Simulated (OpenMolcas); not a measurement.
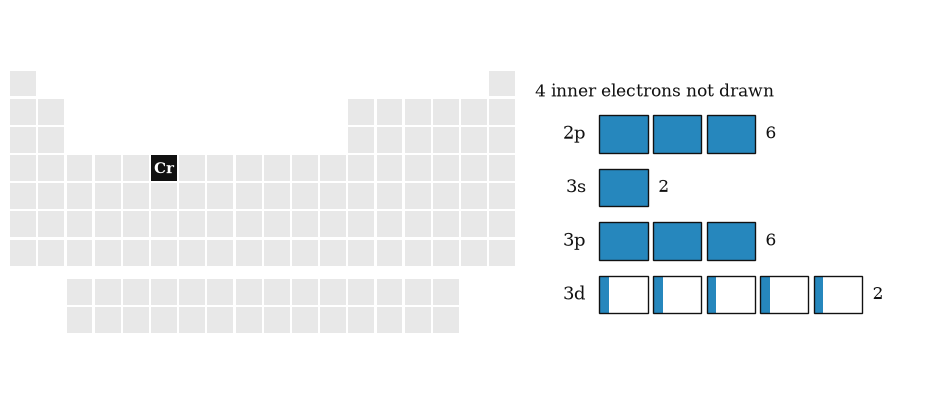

Fig. 1: Left, the place of chromium in the periodic table; right, the outer shells of the leading configuration of the lowest level: a box for each of the 2l + 1 orbitals, shaded by the share of the shell that is filled, with the electron count at the right.

# Multiconfigurational calculation for Cr⁴⁺

System: Cr⁴⁺, among 5 point charges of −1.25 e at 2.12 Å, square pyramid (C4v), axial distortion 1.01, whose field is part of the energies.
Method: state-averaged SS-CASPT2, IPEA shift 0.25, imaginary shift 0.1 hartree, closed shells 3s 3p correlated, active space 2 electrons in the shell 3d, basis ANO-RCC-VDZP, DKH2 scalar Hamiltonian, spin-orbit coupling by RASSI with atomic mean-field integrals (OpenMolcas).

### The input
```
&GATEWAY
Coord
1

Cr 0.0 0.0 0.0
Basis=ANO-RCC-VDZP
Group=NoSym
NoMove
AngMom=0.0 0.0 0.0
AMFI
XField
5 Angstrom 0
2.120000 0.000000 0.000000 -1.250000
0.000000 2.120000 0.000000 -1.250000
-2.120000 0.000000 0.000000 -1.250000
0.000000 -2.120000 0.000000 -1.250000
0.000000 0.000000 2.141200 -1.250000
&SEWARD
&RASSCF
FileOrb=start.orb
Symmetry=1
Spin=3
nActEl=2 0 0
Inactive=9
Ras2=5
CIRoot=10 10 1
SDav=10
CIMx=300
Iter=120 100
PrWF=0.3
OrbListing=Nothing
MaxOrb=0
>>> COPY $Project.JobIph JOB001
&RASSCF
FileOrb=start.orb
Symmetry=1
Spin=1
nActEl=2 0 0
Inactive=9
Ras2=5
CIRoot=15 15 1
SDav=15
CIMx=300
Iter=120 100
PrWF=0.3
OrbListing=Nothing
MaxOrb=0
>>> COPY $Project.JobIph JOB002
&RASSI
NrOfJobIphs=2 10 15
1 2 3 4 5 6 7 8 9 10
1 2 3 4 5 6 7 8 9 10 11 12 13 14 15
IphNames
JOB001
JOB002
EJob
SpinOrbit
DIPRint=1.0
SOCoupling=1000.0
Subsets=2
Property=9
'ANGMOM' 1 'ANGMOM' 2 'ANGMOM' 3 'MLTPL  1' 1 'MLTPL  1' 2 'MLTPL  1' 3
'AMFI' 1 'AMFI' 2 'AMFI' 3
SOProperty=3
'ANGMOM' 1 'ANGMOM' 2 'ANGMOM' 3
>>> COPY JOB001 $Project.JobIph
&CASPT2
Multistate=10 1 2 3 4 5 6 7 8 9 10
NoMult
Frozen=5
IPEA=0.25
Imaginary=0.1
MaxIter=60
WThr=0.0 0.3 0.05
PrWF=0.5
NoMix
>>> COPY JOB002 $Project.JobIph
&CASPT2
Multistate=15 1 2 3 4 5 6 7 8 9 10 11 12 13 14 15
NoMult
Frozen=5
IPEA=0.25
Imaginary=0.1
MaxIter=60
WThr=0.0 0.3 0.05
PrWF=0.5
NoMix
```

The file start.orb holds starting orbitals from an earlier step. A driver script formed the levels outside the program, from RASSI's spin-orbit matrix and the CASPT2 energies (for multi-state variants, the effective Hamiltonian), averaged over the components of each term or state. The log and the time are those of the CASPT2 step.

Command:
```bash
OMP_NUM_THREADS=1 MOLCAS_MEM=1689 MOLCAS_PROJECT=a pymolcas a.inp > a.log  # once for each step of the input, in one work folder
```

### Log (extracts)
```
--- CASPT2 ---
Orbital specifications:
      -----------------------

      Symmetry species                           1
                                                 a
      Frozen orbitals                            5
      Inactive orbitals                          4
      Active orbitals                            5
      Secondary orbitals                        20
      Deleted orbitals                           0
      Number of basis functions                 34
Type of calculation                        SS-CASPT2
      Fock operator                              state-specific
      IPEA shift                                 0.25
      Real shift                                 0.00
      Imaginary shift                            0.10
      The input orbitals will be transformed to quasi-canonical
Reference energy:       -1052.2367741371
      E2 (Non-variational):      -0.2282454356
      Shift correction:          -0.0000626387
      E2 (Variational):          -0.2283080743
      Total energy:           -1052.4650822114
      Residual norm:              0.0000001079
      Reference weight:           0.96486
      Contributions to the CASPT2 correlation energy
      Active & Virtual Only:         -0.0032545624
      One Inactive Excited:          -0.0771805629
      Two Inactive Excited:          -0.1478103104
Reference energy:       -1052.2343537940
      E2 (Non-variational):      -0.2270368905
      Shift correction:          -0.0000615137
      E2 (Variational):          -0.2270984042
      Total energy:           -1052.4614521981
      Residual norm:              0.0000000908
      Reference weight:           0.96524
      Contributions to the CASPT2 correlation energy
      Active & Virtual Only:         -0.0031975170
      One Inactive Excited:          -0.0765866520
      Two Inactive Excited:          -0.1472527215
::    CASPT2 Root  1     Total energy:  -1052.46508221
::    CASPT2 Root  2     Total energy:  -1052.46145220
::    CASPT2 Root  3     Total energy:  -1052.46145220
::    CASPT2 Root  4     Total energy:  -1052.45683698
::    CASPT2 Root  5     Total energy:  -1052.45671651
::    CASPT2 Root  6     Total energy:  -1052.45671652
::    CASPT2 Root  7     Total energy:  -1052.44972484
::    CASPT2 Root  8     Total energy:  -1052.39037374
::    CASPT2 Root  9     Total energy:  -1052.39037377
::    CASPT2 Root 10     Total energy:  -1052.37311655
--- CASPT2 ---
Orbital specifications:
      -----------------------

      Symmetry species                           1
                                                 a
      Frozen orbitals                            5
      Inactive orbitals                          4
      Active orbitals                            5
      Secondary orbitals                        20
      Deleted orbitals                           0
      Number of basis functions                 34
Type of calculation                        SS-CASPT2
      Fock operator                              state-specific
      IPEA shift                                 0.25
      Real shift                                 0.00
      Imaginary shift                            0.10
      The input orbitals will be transformed to quasi-canonical
Reference energy:       -1052.1625624564
      E2 (Non-variational):      -0.2417877675
      Shift correction:          -0.0000740334
      E2 (Variational):          -0.2418618008
      Total energy:           -1052.4044242572
      Residual norm:              0.0000001536
      Reference weight:           0.96135
      Contributions to the CASPT2 correlation energy
      Active & Virtual Only:         -0.0080956840
      One Inactive Excited:          -0.0774778215
      Two Inactive Excited:          -0.1562142620
Reference energy:       -1052.1597976221
      E2 (Non-variational):      -0.2411986813
      Shift correction:          -0.0000729862
      E2 (Variational):          -0.2412716675
      Total energy:           -1052.4010692896
      Residual norm:              0.0000001329
      Reference weight:           0.96156
      Contributions to the CASPT2 correlation energy
      Active & Virtual Only:         -0.0078721016
      One Inactive Excited:          -0.0775677646
      Two Inactive Excited:          -0.1557588151
::    CASPT2 Root  1     Total energy:  -1052.40442426
::    CASPT2 Root  2     Total energy:  -1052.40106929
::    CASPT2 Root  3     Total energy:  -1052.40073221
::    CASPT2 Root  4     Total energy:  -1052.40073220
::    CASPT2 Root  5     Total energy:  -1052.39692374
::    CASPT2 Root  6     Total energy:  -1052.36386092
::    CASPT2 Root  7     Total energy:  -1052.36302468
::    CASPT2 Root  8     Total energy:  -1052.36302469
::    CASPT2 Root  9     Total energy:  -1052.36168022
::    CASPT2 Root 10     Total energy:  -1052.35662907
::    CASPT2 Root 11     Total energy:  -1052.35311270
::    CASPT2 Root 12     Total energy:  -1052.35311271
::    CASPT2 Root 13     Total energy:  -1052.33597775
::    CASPT2 Root 14     Total energy:  -1052.33583913
::    CASPT2 Root 15     Total energy:  -1052.21603854
```

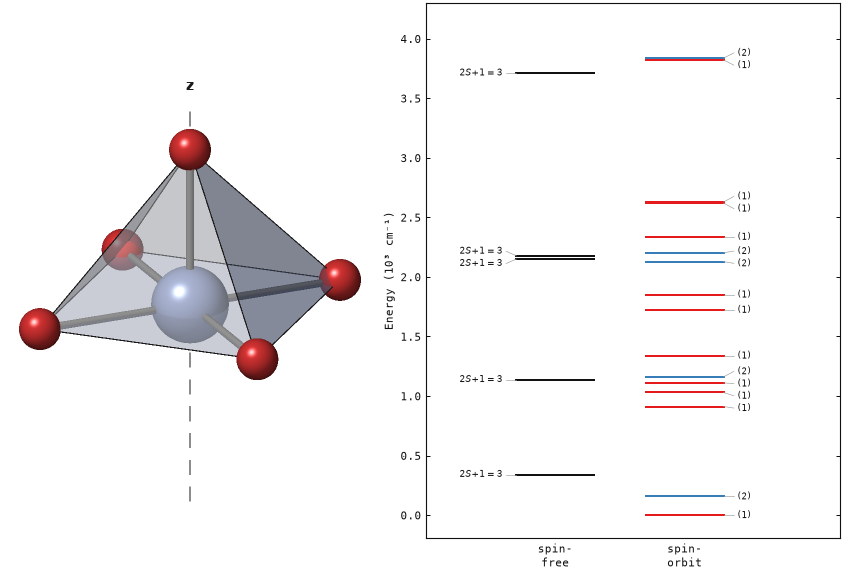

Fig. 2: Cr⁴⁺ (3d²) among 5 point charges of −1.25 e at 2.12 Å, arranged as: square pyramid (C4v), axial distortion 1.01, with its levels. Labels give the representation in O, Td, D4 or D3 as the site allows (double group for half-integer spin) where it could be assigned and, in brackets, the degeneracy; spin-free states, where drawn, share the zero of the spin-orbit levels. The ground level is non-degenerate, 100 % from states of spin multiplicity 3. The next level lies at 157 cm⁻¹.

### Key numbers

| quantity | value |
| --- | --- |
| outcome | converged |
| energy of the lowest spin-free term | −1052.46508 hartree |
| energy of the lowest spin-orbit level | −1052.46664 hartree |
| CASPT2 correlation energy | −0.2283 hartree |
| largest spread among components of a term | 0.0 cm⁻¹ |
| lowest reference weight | 0.956 |
| hardware | 1 thread of Arm Neoverse V1, 24 GiB of memory available, shared host |
| wall time | 2.2 s |

### Remarks

Caveats: point charges lack covalency, field too small at true ligand charges.
